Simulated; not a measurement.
# Single-point calculation, with input and output: TiFe

- system: TiFe (2 atoms in the cell)
- method: DFT, LDA, PAW with the program's default frozen-core files, scalar-relativistic, spin-polarised

The structure derives from an entry of the Crystallography Open Database. It belongs to a series of runs on one base structure; here: collinear moments, PAW files.

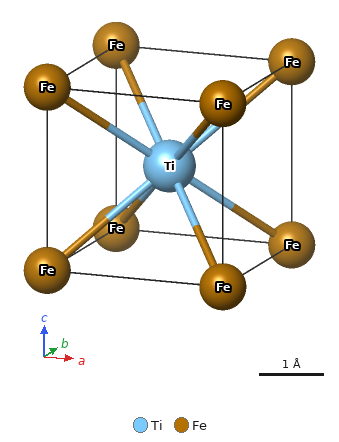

Figure 1. The structure as given in the input (ball-and-stick view of the cell of the calculation, seen slightly off an axis).

Key numbers:

```csv
quantity,value
outcome,converged
space group (tolerance 0.01 Å),Pm-3m (221)
electrons treated,28
free energy,−6871.2072 eV
Fermi energy,16.601 eV
net moment of the cell,0.00 μB
integrated absolute moment,0.00 μB
pressure,−17.23 GPa
largest force (length of the vector),under 0.001 eV/Å
hardware,"2 threads of Intel Xeon @ 2.50GHz (Skylake/Cascade Lake), 16 GiB of memory available, shared host"
wall time,9.9 s (CPU time 13 s)
peak memory,0.39 GiB
```

Warnings of the run: some starting moments were not kept. The cell is under a tension of 17.2 GPa at this level, so it is not at its equilibrium volume.

Input file:
```yaml
crystal:
  lattice:
    - [2.976, 0.0, 0.0]
    - [0.0, 2.976, 0.0]
    - [0.0, 0.0, 2.976]
  atoms:
    - { symbol: Ti, position: [0.5, 0.5, 0.5] }
    - { symbol: Fe, position: [0.0, 0.0, 0.0], spin: 3.0 }
magnetization:
  spin_polarized: true
kpoints:
  mp_grid: { grid: [11, 11, 11] }
scf:
  occupations: { method: fermi_dirac, width: 0.05 }
  lower_state_search: "off"
hamiltonian:
  xc: lda
  pseudopotentials: { kind: paw }
output:
  forces: true
  stress: true
  eigenvalues: true
  write_density: true
  write_potential: true
  elf: true
  volumetric_format: npy
```

Launch command:
```bash
dft run input.yaml --threads 2 --pin off --max-ram 3072MiB --backend cpu --events-out ev --progress --plain --runs-dir out
```

What the program printed:
```
Engine: dft, x86_64-unknown-linux-gnu
Pseudopotentials: kind: paw
Pseudopotential: Ti, paw, valence charge 12, recommended cutoff 420 eV (normal), Ti.paw
Pseudopotential: Fe, paw, valence charge 16, recommended cutoff 420 eV (normal), Fe.paw
Functional definition: SPW92
  exchange = slater_x
  correlation = pw_c
Crystal: 2 atoms, lattice volume = 26.357 Å³
Basis set: ecut = 420 eV, 485 PW (Γ)
Bands: 20, of which v1, the nominal top of the filled ones, is band 14 counted from 1 (13 counted from 0)
Symmetry: 48 space group operations
Space group: Pm-3m (ITA 221), of the structure as read, at distance tolerance 3.0e-5 Å
Magnetic group: BNS 221.92 (UNI 1594), of the structure as read, at distance tolerance 3.0e-5 Å
k-points: 56 of 1331
Non-local potential: Ti, projectors of the file, l = 0: 3, l = 1: 2, l = 2: 3, l = 3: 1
Non-local potential: Fe, projectors of the file, l = 0: 3, l = 1: 2, l = 2: 3, l = 3: 1
PAW form: soft (Blöchl's): semilocal exchange-correlation on the pseudo side does not see the compensation charge
PAW frozen core: Ti, regenerated for the run's functional, and the local potential with it (the file was generated under x = pbe(κ = 0.804, μ = 0.2195149727645171), c = pbe(β = 0.06672455060314922))
PAW frozen core: Fe, regenerated for the run's functional, and the local potential with it (the file was generated under x = pbe(κ = 0.804, μ = 0.2195149727645171), c = pbe(β = 0.06672455060314922))
PAW one-centre angular grid: Ti, 590 points (default); XC on 64 Gauss nodes
PAW one-centre angular grid: Fe, 590 points (default); XC on 64 Gauss nodes
Initial density: superposition of atomic densities (chi_scale 0.1, normalization cell)
Starting moments: Σ|m| = 3 μB on 1 of 2 sites
Initial wavefunctions: pseudopotential atomic-orbital guess
Functional: x = slater, c = lda
SCF iter   1: F=—  HF=-6871.303556 eV  |F-HF|=—  |Δ(HF+E_count)|=         —  Δρ=1.28e-1 (↑9.61e-2 ↓1.28e-1)  dr2=4.78e0  dr2_m=2.36e0  M=0.927 μB ∫|m|=1.981 μB  β_m=0.30  ethr=3.10e-3  ⟨swp⟩=3.8  Hψ=8448  notcnv=0
preconditioner: auto → none  [metal: Δε(μ)=0.025 eV  Ē_g=5.623 eV  σ=0.050 eV  W_gap=0.12  n_scr=6 (ndim 8)  ℏωp=25.1 eV  f_vac=0.000  D(μ)=1.54/eV (n_scr^D=18)  sad-step TF]
SCF iter   2: F=—  HF=-6870.912695 eV  |F-HF|=—  |Δ(HF+E_count)|=   3.91e-1  Δρ=1.34e-1 (↑1.34e-1 ↓3.92e-2)  dr2=2.59e0  dr2_m=1.48e0  M=1.073 μB ∫|m|=2.520 μB  β_m=0.30  ethr=3.10e-3  ⟨swp⟩=3.1  Hψ=4840  notcnv=0  defer=77
SCF iter   3: F=—  HF=-6870.722204 eV  |F-HF|=—  |Δ(HF+E_count)|=   1.90e-1  Δρ=1.12e-1 (↑6.52e-2 ↓1.12e-1)  dr2=1.52e0  dr2_m=1.78e0  M=0.885 μB ∫|m|=2.372 μB  β_m=0.30  ethr=3.10e-3  ⟨swp⟩=2.5  Hψ=3931  notcnv=0  defer=77
SCF iter   4: F=—  HF=-6870.628898 eV  |F-HF|=—  |Δ(HF+E_count)|=   9.33e-2  Δρ=7.81e-2 (↑7.81e-2 ↓6.44e-2)  dr2=1.02e-1  dr2_m=1.20e0  M=0.985 μB ∫|m|=2.720 μB  β_m=0.30  ethr=3.10e-3  ⟨swp⟩=2.0  Hψ=3708  notcnv=0  defer=62
SCF iter   5: F=—  HF=-6870.768054 eV  |F-HF|=—  |Δ(HF+E_count)|=   1.39e-1  Δρ=7.38e-2 (↑5.67e-2 ↓7.38e-2)  dr2=2.32e-1  dr2_m=1.00e0  M=0.822 μB ∫|m|=2.476 μB  β_m=0.30  ethr=3.65e-4  ⟨swp⟩=2.7  Hψ=4139  notcnv=0  defer=62
Mixer restart at iter 5: flushing history
spin-set hold released at iteration 5 (the charge has settled, or the pull on large starting moments outlasts its swing): the magnetisation degrees of freedom join the quasi-Newton model from the next iteration; the mixer history was flushed
SCF iter   6: F=—  HF=-6871.031063 eV  |F-HF|=—  |Δ(HF+E_count)|=   2.63e-1  Δρ=9.95e-2 (↑9.95e-2 ↓3.41e-2)  dr2=3.50e0  dr2_m=6.02e-1  M=0.715 μB ∫|m|=2.567 μB  β_m=0.29  ethr=3.65e-4  ⟨swp⟩=3.3  Hψ=4375  notcnv=0  defer=62  recentre
SCF iter   7: F=—  HF=-6871.194063 eV  |F-HF|=—  |Δ(HF+E_count)|=   1.63e-1  Δρ=1.31e-1 (↑2.61e-2 ↓1.31e-1)  dr2=5.23e0  dr2_m=1.08e0  M=0.594 μB ∫|m|=2.014 μB  β_m=0.03  ethr=3.65e-4  ⟨swp⟩=3.2  Hψ=5609  notcnv=0  defer=55
SCF iter   8: F=—  HF=-6870.936339 eV  |F-HF|=—  |Δ(HF+E_count)|=   2.58e-1  Δρ=5.05e-2 (↑4.28e-2 ↓5.05e-2)  dr2=5.08e-2  dr2_m=5.19e-1  M=0.541 μB ∫|m|=2.167 μB  β_m=0.07  ethr=3.65e-4  ⟨swp⟩=3.0  Hψ=4756  notcnv=0  defer=65
SCF iter   9: F=—  HF=-6871.057827 eV  |F-HF|=—  |Δ(HF+E_count)|=   1.21e-1  Δρ=4.65e-2 (↑4.65e-2 ↓2.16e-2)  dr2=1.39e-1  dr2_m=2.75e-1  M=0.301 μB ∫|m|=1.810 μB  β_m=0.40  ethr=1.81e-4  ⟨swp⟩=2.2  Hψ=3569  notcnv=0  defer=57
SCF iter  10: F=—  HF=-6871.142934 eV  |F-HF|=—  |Δ(HF+E_count)|=   8.51e-2  Δρ=2.03e-2 (↑2.03e-2 ↓1.11e-2)  dr2=3.37e-2  dr2_m=5.76e-2  M=0.060 μB ∫|m|=1.177 μB  β_m=0.79  ethr=1.81e-4  ⟨swp⟩=2.7  Hψ=4590  notcnv=0  defer=43
SCF iter  11: F=—  HF=-6871.159940 eV  |F-HF|=—  |Δ(HF+E_count)|=   1.70e-2  Δρ=1.80e-2 (↑1.80e-2 ↓1.62e-2)  dr2=6.38e-3  dr2_m=6.94e-2  M=0.094 μB ∫|m|=1.021 μB  β_m=0.36  ethr=1.20e-4  ⟨swp⟩=2.2  Hψ=3245  notcnv=0  defer=18
SCF iter  12: F=—  HF=-6871.199727 eV  |F-HF|=—  |Δ(HF+E_count)|=   3.98e-2  Δρ=1.92e-2 (↑1.92e-2 ↓4.72e-3)  dr2=1.68e-1  dr2_m=1.79e-2  M=0.040 μB ∫|m|=0.630 μB  β_m=0.82  ethr=2.28e-5  ⟨swp⟩=2.4  Hψ=4194  notcnv=0  defer=18
SCF iter  13: F=—  HF=-6871.205324 eV  |F-HF|=—  |Δ(HF+E_count)|=   5.60e-3  Δρ=8.41e-3 (↑8.41e-3 ↓6.38e-3)  dr2=7.16e-3  dr2_m=9.11e-3  M=-0.017 μB ∫|m|=0.224 μB  β_m=0.91  ethr=2.28e-5  ⟨swp⟩=2.7  Hψ=4783  notcnv=0  defer=13
SCF iter  14: F=—  HF=-6871.206957 eV  |F-HF|=—  |Δ(HF+E_count)|=   1.63e-3  Δρ=2.55e-3 (↑2.22e-3 ↓2.55e-3)  dr2=6.38e-4  dr2_m=9.56e-4  M=0.004 μB ∫|m|=0.074 μB  β_m=0.82  ethr=2.28e-5  ⟨swp⟩=2.1  Hψ=4388  notcnv=0  defer=4
SCF iter  15: F=—  HF=-6871.207144 eV  |F-HF|=—  |Δ(HF+E_count)|=   1.87e-4  Δρ=7.80e-4 (↑7.80e-4 ↓5.78e-4)  dr2=4.17e-5  dr2_m=8.07e-5  M=0.001 μB ∫|m|=0.025 μB  β_m=0.91  ethr=2.28e-6  ⟨swp⟩=2.0  Hψ=2771  notcnv=0  defer=4
SCF iter  16: F=—  HF=-6871.207164 eV  |F-HF|=—  |Δ(HF+E_count)|=   2.01e-5  Δρ=1.29e-4 (↑6.94e-5 ↓1.29e-4)  dr2=1.26e-6  dr2_m=2.27e-6  M=0.000 μB ∫|m|=0.004 μB  β_m=0.86  ethr=1.49e-7  ⟨swp⟩=2.0  Hψ=3184  notcnv=0  defer=4
SCF iter  17: F=—  HF=-6871.207165 eV  |F-HF|=—  |Δ(HF+E_count)|=   9.06e-7  Δρ=2.59e-5 (↑2.59e-5 ↓2.18e-5)  dr2=1.15e-7  dr2_m=6.28e-8  M=-0.000 μB ∫|m|=0.000 μB  β_m=0.90  ethr=4.49e-9  ⟨swp⟩=2.0  Hψ=2974  notcnv=0  defer=4
iter 18 did not close the SCF: its close was put off for a magnetic moment that had not settled (scf_convergence_deferred on its scf_iter line)
SCF iter  18: F=-6871.207165 eV  HF=-6871.207165 eV  |F-HF|=1.50e-8  |Δ(HF+E_count)|=   1.35e-8  Δρ=5.84e-6 (↑4.33e-6 ↓5.84e-6)  dr2=1.68e-8  dr2_m=1.80e-9  M=-0.000 μB ∫|m|=0.000 μB  β_m=0.95  ethr=3.57e-10  ⟨swp⟩=7.3  Hψ=11612  notcnv=0
iter 19 did not close the SCF: its close was put off for a magnetic moment that had not settled (scf_convergence_deferred on its scf_iter line)
SCF iter  19: F=-6871.207165 eV  HF=-6871.207165 eV  |F-HF|=1.03e-9  |Δ(HF+E_count)|=  4.56e-10  Δρ=1.27e-6 (↑9.15e-7 ↓1.27e-6)  dr2=1.11e-9  dr2_m=9.46e-11  M=0.000 μB ∫|m|=0.000 μB  β_m=0.85  ethr=6.01e-11  ⟨swp⟩=4.9  Hψ=10033  notcnv=0
SCF iter  20: F=-6871.207165 eV  HF=-6871.207165 eV  |F-HF|=4.91e-11  |Δ(HF+E_count)|=  7.28e-11  Δρ=3.38e-7 (↑1.87e-7 ↓3.38e-7)  dr2=5.16e-11  dr2_m=7.71e-12  M=0.000 μB ∫|m|=0.000 μB  ethr=3.97e-12  ⟨swp⟩=4.0  Hψ=8855  notcnv=0
WARN: the starting moments were not kept: the SCF closed with an absolute magnetisation of 7.5e-6 μB, where they sum to 3 μB in size (1 site). That is at most 0.1 of that sum. Measured as dr2_m measures the in/out step, that magnetisation stands 3.4e-11 eV from none, at or under the dr2_threshold of 1.0e-7 eV: it is no larger than a step whose dr2_m would equal this threshold. The system may hold no moment; this SCF shows only that its start led to no more than that. To try another start: raise the starting moments (crystal.atoms[].spin, magnetization.per_species, magnetization.initial_magnetization, or on a non-collinear deck that types none of these the spinor_matrix: blocks that start its atoms; where the total moment is fixed, keep their sum and leave initial_magnetization as it is; typed ones take the place of any that the run laid by itself, positive ones on a crystal's lanthanoids without a Hubbard term where scf.initial_density.shell_occupations: [] is typed) or, if the notice of its spin-set hold's release reads "site moments contracting" or "site moments show no strong build", lengthen the hold (scf.mixing.spin_hold: { on: { confirm: 4 } }). Each may lead to a state that holds a moment. A second SCF, from the converged charge density, with the starting moments and any scf.initial_density.shell_occupations laid on it anew, would have followed, and was not run: the deck does not ask for one (magnetization.retry_lost_moments is false, the default). To let it run, set magnetization.retry_lost_moments: true and run the deck again, where that key's refused combinations let it; where memory then withholds it, that run's warning says so.
SCF 1 converged in 20 iterations: F = -6871.207165 eV  dr2 = 5.16e-11
  greatest PAW one-centre occupation: 1.000 electrons in one spin orbital (limit 2), on the Fe atom at site 1 (counted from 0), in its partial waves of l = 1
```

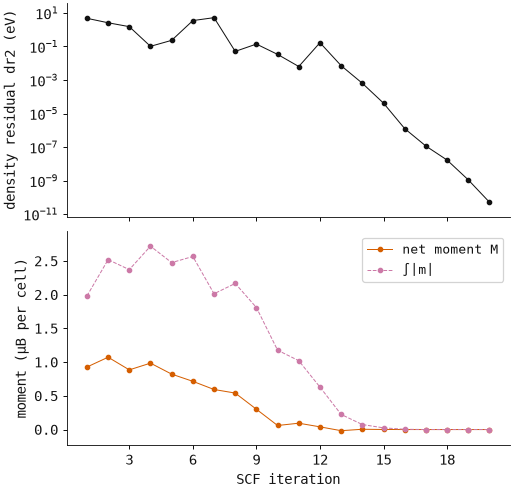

Figure 2. Convergence of the self-consistent field: density residual dr2 and magnetic moment against the SCF iteration. The residual falls unevenly and jumps up by a factor of two or more 4 times on the way down. The net moment goes from 0.9 to 0.0 μB per cell, and ∫|m| falls to zero.

```
SCF converged after 20 iterations
Magnetization: 0.0000 μB (14.0000 up, 14.0000 down)
Absolute magnetization: 0.0000 μB (∫|ρ↑−ρ↓|, with the PAW one-centre terms)
Spin contamination: 0.0000 ħ² per cell (⟨S²⟩ above its minimum at these occupations)
Per-site moments (μB) at R_I (Å): [(-2.282602353559028e-6, 1.0631327856857768), (3.895085666000659e-6, 1.0631327856857768)]
Free energy (F): -6871.207165 eV
Harris-Foulkes:  -6871.207165 eV  (|F-HF|=4.91e-11)
Internal energy: -6871.203193 eV  (E = F + TS)
E sigma→0 (E₀):  -6871.205179 eV
Entropy (-TS):   -0.003972 eV (-1.986 meV/atom)
Fermi energy:    16.600763 eV
--- Per-component energies (eV) ---
  E_band       = -357.168384
  E_kinetic    = 628.595140
  E_local      = -2970.152438  (includes V_loc(G=0)·N_el)
  E_nonlocal   = 229.380515
  E_hartree    = 1249.445830
  E_xc         = -215.543488
  E_vxc        = -275.511036  (∫ρ·V_xc dr)
  E_paw        = -2302.946922  (= ΣΔE_a)
  E_vpaw       = -468.372955  (= ΣTr[D̂ρ^β])
  E_aug_tail   = 0.000880  (compensation charges beyond the density's cutoff)
  E_ewald      = -3490.710198
  E_core_change = 0.727486  (= ΣΔE_core)
  E_smearing   = -0.003972  (= −TS)
  E_closure    = 0.000000  (closes the sum)
  Σ components = -6871.207165   (vs F -6871.207165, Δ=0.00e0)
--- Forces (eV/Å), atoms counted from 1 ---
  atom   1  Ti     0.00000000    -0.00000000    -0.00000000
  atom   2  Fe    -0.00000000    -0.00000000     0.00000000
  max |Σ_I F_I| component: 2.80e-29 eV/Å
--- Stress (GPa, compression-positive) ---
      -17.234887       0.000000       0.000000
        0.000000     -17.234887       0.000000
        0.000000       0.000000     -17.234887
  P = ⅓ Tr σ = -17.2349 GPa (-172.349 kbar)
--- Band table (eV; the first three rows and the last of 112) ---
  k-point 0 ↑: bands = ["-69.4123", "-39.6561", "-35.8613", "-35.8613", "-35.8613", "-16.0637", "-16.0637", "-16.0637", "9.3147", "13.0122", "13.0122", "15.7137", "15.7137", "15.7137", "17.8753", "17.8753", "19.7701", "19.7701", "19.7701", "26.0914"]
  k-point 1 ↑: bands = ["-69.4121", "-39.6541", "-35.8636", "-35.8610", "-35.8610", "-16.0900", "-16.0620", "-16.0620", "9.4822", "13.0911", "13.0964", "15.7021", "15.7021", "15.7507", "17.7765", "17.9127", "19.5310", "19.5310", "19.7230", "25.3435"]
  k-point 2 ↑: bands = ["-69.4114", "-39.6488", "-35.8697", "-35.8601", "-35.8601", "-16.1604", "-16.0577", "-16.0577", "9.9689", "13.3145", "13.3220", "15.6759", "15.6759", "15.8547", "17.4912", "17.9961", "18.9735", "18.9735", "19.5921", "23.7872"]
  k-point 55 ↓: bands = ["-69.4036", "-39.5586", "-35.8935", "-35.8934", "-35.8934", "-16.3040", "-16.3040", "-16.3038", "14.4401", "14.5787", "14.5787", "14.8590", "14.8590", "14.8791", "16.7509", "16.7509", "19.9469", "19.9469", "24.4862", "25.0067"]
```

File rho_z.tsv:
```
# z_ang	rho[e/angstrom^3]	rho_spin[e/angstrom^3]
# format = dft-planar-average/11
# lattice	2.976000000	0.000000000	0.000000000
# lattice	0.000000000	2.976000000	0.000000000
# lattice	0.000000000	0.000000000	2.976000000
# sites	2
# site	22	1.488000000	1.488000000	1.488000000
# site	26	0.000000000	0.000000000	0.000000000
0.000000	2.216874e0	9.205434e-7
0.148800	1.984049e0	7.522951e-7
0.297600	1.438892e0	4.301901e-7
0.446400	8.944784e-1	1.844003e-7
0.595200	5.507709e-1	3.303483e-8
0.744000	4.397930e-1	-6.453387e-8
0.892800	5.294197e-1	-1.274945e-7
1.041600	7.589625e-1	-1.779046e-7
1.190400	1.031167e0	-2.263120e-7
1.339200	1.234365e0	-2.659871e-7
1.488000	1.305922e0	-2.828409e-7
1.636800	1.234365e0	-2.659871e-7
1.785600	1.031167e0	-2.263120e-7
1.934400	7.589625e-1	-1.779046e-7
2.083200	5.294197e-1	-1.274945e-7
2.232000	4.397930e-1	-6.453387e-8
2.380800	5.507709e-1	3.303483e-8
2.529600	8.944784e-1	1.844003e-7
2.678400	1.438892e0	4.301901e-7
2.827200	1.984049e0	7.522951e-7
```

File v_z.tsv:
```
# z_ang	v_es[eV]	v_tot_up[eV]	v_tot_dn[eV]
# format = dft-planar-average/11
# xc	lda
# density_cutoff_ev	1680
# datasets	Ti=:simpson_from_first_knot:soft:shift=-1856575	Fe=:simpson_from_first_knot:soft:shift=-2091163
# lattice	2.976000000	0.000000000	0.000000000
# lattice	0.000000000	2.976000000	0.000000000
# lattice	0.000000000	0.000000000	2.976000000
# sites	2
# site	22	1.488000000	1.488000000	1.488000000
# site	26	0.000000000	0.000000000	0.000000000
0.000000	5.483772e0	-7.869859e0	-7.869859e0
0.148800	5.886088e0	-7.350670e0	-7.350670e0
0.297600	6.946753e0	-5.964737e0	-5.964737e0
0.446400	8.371196e0	-4.096228e0	-4.096229e0
0.595200	9.566347e0	-2.500212e0	-2.500213e0
0.744000	9.995776e0	-1.887314e0	-1.887315e0
0.892800	9.548479e0	-2.434976e0	-2.434978e0
1.041600	8.449624e0	-3.819628e0	-3.819630e0
1.190400	7.329891e0	-5.236649e0	-5.236651e0
1.339200	6.579953e0	-6.178155e0	-6.178157e0
1.488000	6.314266e0	-6.505278e0	-6.505280e0
1.636800	6.579953e0	-6.178155e0	-6.178157e0
1.785600	7.329891e0	-5.236649e0	-5.236651e0
1.934400	8.449624e0	-3.819628e0	-3.819630e0
2.083200	9.548479e0	-2.434976e0	-2.434978e0
2.232000	9.995776e0	-1.887314e0	-1.887315e0
2.380800	9.566347e0	-2.500212e0	-2.500213e0
2.529600	8.371196e0	-4.096228e0	-4.096229e0
2.678400	6.946753e0	-5.964737e0	-5.964737e0
2.827200	5.886088e0	-7.350670e0	-7.350670e0
```

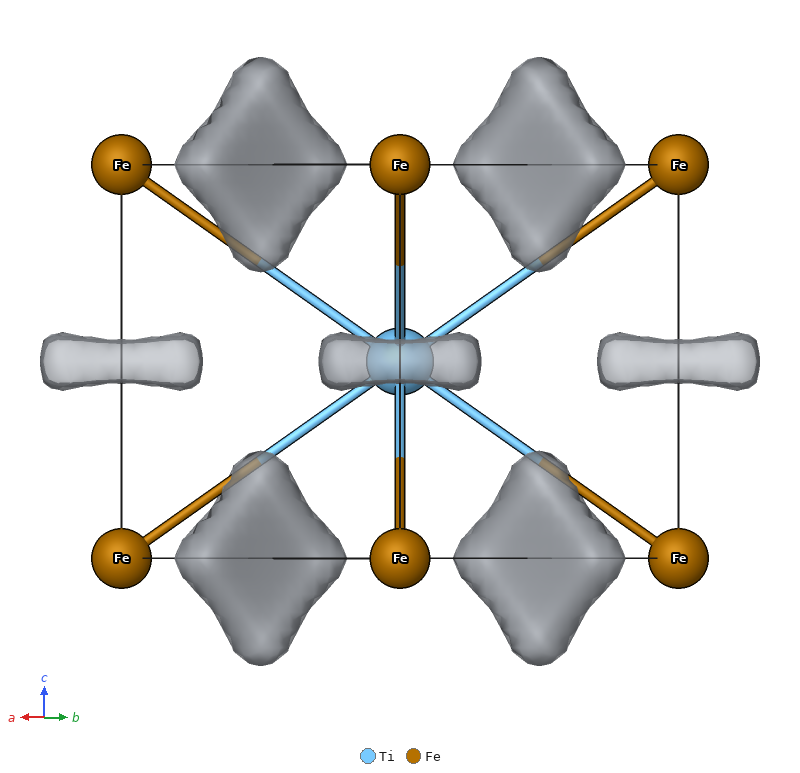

Figure 3. Isosurface of the ELF at 0.45 (grey), seen along [110]. Core shells and regions of very low density are left out. Sticks mark near contacts. The outline is the cell set on symmetry axes. Values along the shortest contacts: Ti–Fe (2.58 Å): the ELF is about 0.25 at the midpoint (no localised pair between them). The fields are those of the smooth PAW valence density.

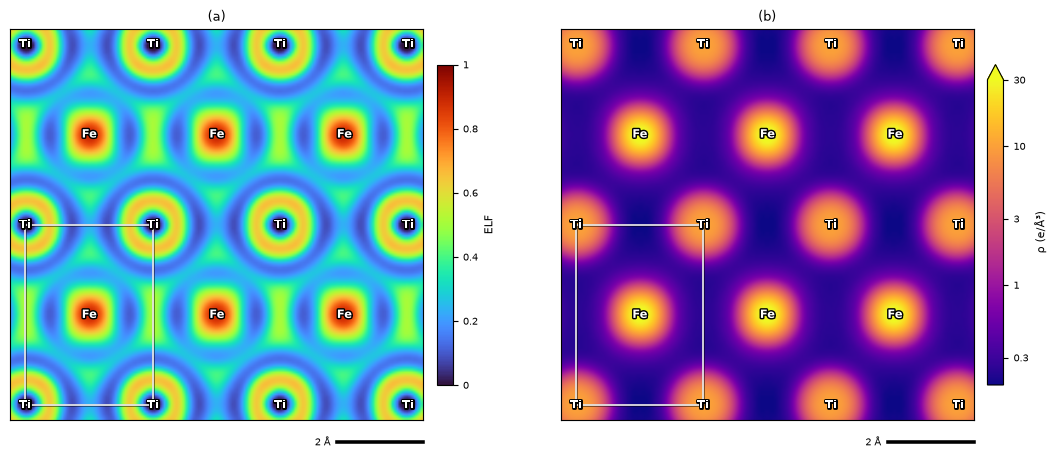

Figure 4. (a) ELF; (b) valence charge density (pseudo) on the (101) plane of the conventional cell. Atoms in the plane: Ti and Fe. Ti–Fe (2.58 Å): the density is about 0.3 e/Å³ at the midpoint; the ELF is about 0.25 at the midpoint; no shared electron pair. Away from the nuclei the density in this plane falls to 0.19 e/Å³ at its lowest. The strong features right at Ti and Fe lie inside the PAW spheres (semicore, d or f shells) and say nothing about bonding.
